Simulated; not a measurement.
**Single-point calculation, with input and output: Al**

System: Al (P-1, 2 atoms in the cell).
Method: DFT, PBE, dispersion d4, plane waves, PAW, no spin polarisation.

The structure derives from a Materials Project entry. Figures and captions count atoms from 1; the log counts them from 0 in places.

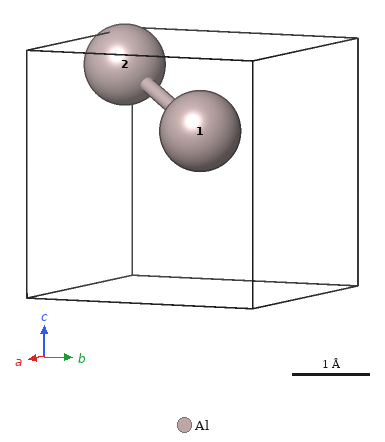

Fig. 1: The input geometry (ball-and-stick view of the cell of the calculation, seen at an oblique angle; atoms are numbered from 1 in the order of the input).

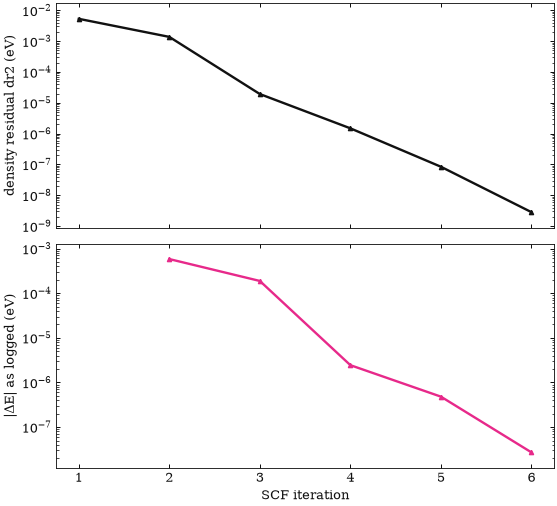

Fig. 2: Convergence of the self-consistent field: density residual dr2 and size of the energy change against the SCF iteration. The residual falls at every step.

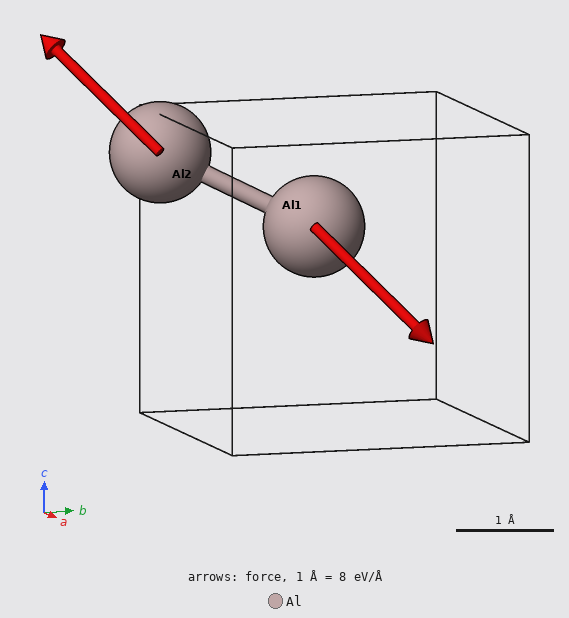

Fig. 3: Forces on the atoms as red arrows (ball-and-stick view of the cell of the calculation, seen slightly off an axis; atoms are numbered from 1 in the order of the input). The largest act on Al1, Al2 (14.98 eV/Å). The geometry is not a stationary point of this energy.

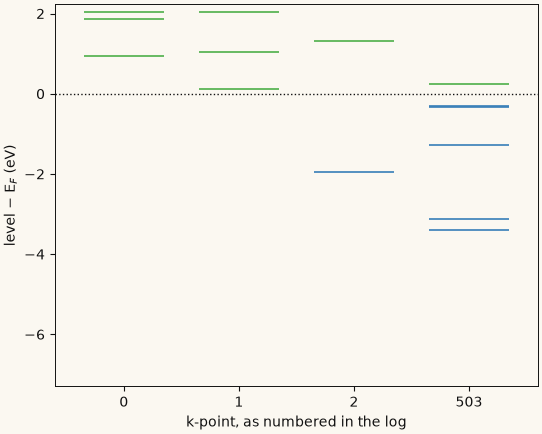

Fig. 4: Kohn–Sham levels near the Fermi level (dotted) at the few k-points that the log prints; levels within 0.02 eV of each other stand side by side. The system is metallic on the full mesh.

These pictures come from the run below.

The input:
```yaml
crystal:
  lattice:
    - [0.0, -3.2350204435, 0.0]
    - [-3.2350204435, 0.0, 0.0]
    - [0.0, 0.0, -3.2350204435]
  atoms:
    - { symbol: Al, position: [0.3680745271, 0.4724452445, 0.6362476588] }
    - { symbol: Al, position: [0.1319254729, 0.0275547555, -0.1362476588] }
basis:
  ecutwfc: 420
kpoints:
  mp_grid: { grid: [10, 10, 10] }
hamiltonian:
  xc: pbe
  dispersion: d4
scf:
  occupations: { method: gaussian, width: 0.15 }
output:
  forces: true
  eigenvalues: true
  stress: true
```

Run as:
```bash
dft run input.yaml --threads 1 --pin off --max-ram 2560MiB --backend cpu --events-out ev --progress --plain --runs-dir out
```

Log:
```
Engine: dft, x86_64-unknown-linux-gnu
Pseudopotentials: kind: paw
Pseudopotential: Al, paw, valence charge 3, recommended cutoff 420 eV (normal), Al.paw
Functional definition: PBE
  parameter kappa = 0.804
  parameter beta = 0.06672455060314922
  exchange = pbe_x(kappa = kappa, mu = beta*pi^2/3)
  correlation = pbe_c(beta = beta)
Crystal: 2 atoms, lattice volume = 33.856 Å³
Basis set: ecut = 420 eV, 691 PW (Γ), exchange–correlation on 48×48×48 points (8 copies of the dense FFT grid, shifted against one another)
Bands: 7, of which v1, the nominal top of the filled ones, is band 3 counted from 1 (2 counted from 0)
Symmetry: 2 space group operations
Space group: P-1 (ITA 2), of the structure as read, at distance tolerance 3.2e-5 Å
k-points: 504 of 1000
Non-local potential: Al, projectors of the file, l = 0: 2, l = 1: 2, l = 2: 1
PAW form: soft (Blöchl's): semilocal exchange-correlation on the pseudo side does not see the compensation charge
PAW one-centre angular grid: Al, 110 points (default); XC on 64 Gauss nodes
Initial density: superposition of atomic densities (neutral atoms: chi_scale 0, normalization atom), corrected by the library's trained network
Initial wavefunctions: pseudopotential atomic-orbital guess
Functional: x = pbe(κ = 0.804, μ = 0.2195149727645171), c = pbe(β = 0.06672455060314922)
SCF iter   1: F=—  HF=-1069.508126 eV  |F-HF|=—  |Δ(HF+E_count)|=         —  Δρ=3.69e-3  dr2=5.32e-3  ethr=1.77e-3  ⟨swp⟩=5.4  Hψ=31916  notcnv=0
preconditioner: auto → none  [metal: Δε(μ)=0.008 eV  Ē_g=8.681 eV  σ=0.150 eV  W_gap=0.03  n_scr=6 (ndim 8)  ℏωp=15.6 eV  f_vac=0.000  D(μ)=0.80/eV (n_scr^D=6)  sad-step TF]
SCF iter   2: F=—  HF=-1069.507544 eV  |F-HF|=—  |Δ(HF+E_count)|=   5.82e-4  Δρ=1.93e-3  dr2=1.38e-3  ethr=8.86e-5  ⟨swp⟩=1.0  Hψ=7561  notcnv=0
SCF iter   3: F=—  HF=-1069.507356 eV  |F-HF|=—  |Δ(HF+E_count)|=   1.88e-4  Δρ=2.13e-4  dr2=1.93e-5  ethr=2.30e-5  ⟨swp⟩=2.0  Hψ=4881  notcnv=0
SCF iter   4: F=—  HF=-1069.507354 eV  |F-HF|=—  |Δ(HF+E_count)|=   2.44e-6  Δρ=5.18e-5  dr2=1.49e-6  ethr=3.21e-7  ⟨swp⟩=2.2  Hψ=4928  notcnv=0
iter 5 did not close the SCF: its close was put off for the readings that it lacked (scf_convergence_deferred on its scf_iter line)
SCF iter   5: F=-1069.507353 eV  HF=-1069.507353 eV  |F-HF|=5.17e-8  |Δ(HF+E_count)|=   4.81e-7  Δρ=1.30e-5  dr2=8.45e-8  ethr=2.48e-8  ⟨swp⟩=2.0  Hψ=4699  notcnv=0
SCF iter   6: F=-1069.507353 eV  HF=-1069.507353 eV  |F-HF|=1.41e-9  |Δ(HF+E_count)|=   2.71e-8  Δρ=2.43e-6  dr2=2.84e-9  ethr=1.41e-9  ⟨swp⟩=3.0  Hψ=13725  notcnv=0
SCF 1 converged in 6 iterations: F = -1069.507353 eV  dr2 = 2.84e-9
  greatest PAW one-centre occupation: 0.564 electrons in one spin orbital (limit 2), on the Al atom at site 1 (counted from 0), in its partial waves of l = 0
SCF converged after 6 iterations
Free energy (F): -1069.507353 eV
Harris-Foulkes:  -1069.507353 eV  (|F-HF|=1.41e-9)
Internal energy: -1069.498198 eV  (E = F + TS)
E sigma→0 (E₀):  -1069.502776 eV
Entropy (-TS):   -0.009155 eV (-4.577 meV/atom)
Fermi energy:    7.286553 eV
--- Per-component energies (eV) ---
  E_band       = 17.191782
  E_kinetic    = 50.942178
  E_local      = -0.968465  (includes V_loc(G=0)·N_el)
  E_nonlocal   = 27.513081
  E_hartree    = 4.391969
  E_xc         = -80.917179
  E_vxc        = -59.458224  (∫ρ·V_xc dr)
  E_paw        = -937.235199  (= ΣΔE_a)
  E_vpaw       = -9.620554  (= ΣTr[D̂ρ^β])
  E_aug_tail   = -0.000006  (compensation charges beyond the density's cutoff)
  E_ewald      = -132.544229
  E_disp       = -0.680350  (pairwise vdW)
  E_smearing   = -0.009155  (= −TS)
  E_closure    = 0.000000  (closes the sum)
  Σ components = -1069.507353   (vs F -1069.507353, Δ=0.00e0)
--- Forces (eV/Å), atoms counted from 1 ---
  atom   1  Al    -7.58932097    -9.27615974     8.98299619
  atom   2  Al     7.58932097     9.27615974    -8.98299619
  max |Σ_I F_I| component: 0.00e0 eV/Å
--- Stress (GPa, compression-positive) ---
      121.506383      27.649045     -26.779329
       27.649044      20.312859     -33.638874
      -26.779328     -33.638874      17.696282
  P = ⅓ Tr σ = 53.1718 GPa (531.718 kbar)
--- Band table (eV; the first three rows and the last of 504) ---
  k-point 0: bands = ["-3.6692", "8.2233", "9.1574", "9.3137", "10.0292", "10.2653", "11.8727"]
  k-point 1: bands = ["-3.5393", "7.4137", "8.3197", "9.3183", "10.2205", "11.3728", "12.8072"]
  k-point 2: bands = ["-3.1558", "5.3254", "8.5919", "9.6092", "10.5303", "11.9087", "15.1294"]
  k-point 503: bands = ["3.8819", "4.1669", "6.0157", "6.9533", "6.9889", "7.5276", "9.5708"]
```

Key numbers:

```tsv
quantity	value
outcome	converged
space group (tolerance 0.01 Å)	P-1 (2)
electrons treated	6
free energy	−1069.5074 eV
Fermi energy	7.287 eV
gap on the k-point mesh	none (metallic)
pressure	53.17 GPa
largest force (length of the vector)	14.978 eV/Å
hardware	1 thread of Intel Xeon @ 2.50GHz (Skylake/Cascade Lake), 32 GiB of memory available, shared host
wall time	7.1 s
peak memory	0.47 GiB
```

Notes:

Settings chosen away from the usual ones: hamiltonian.dispersion set to d4.
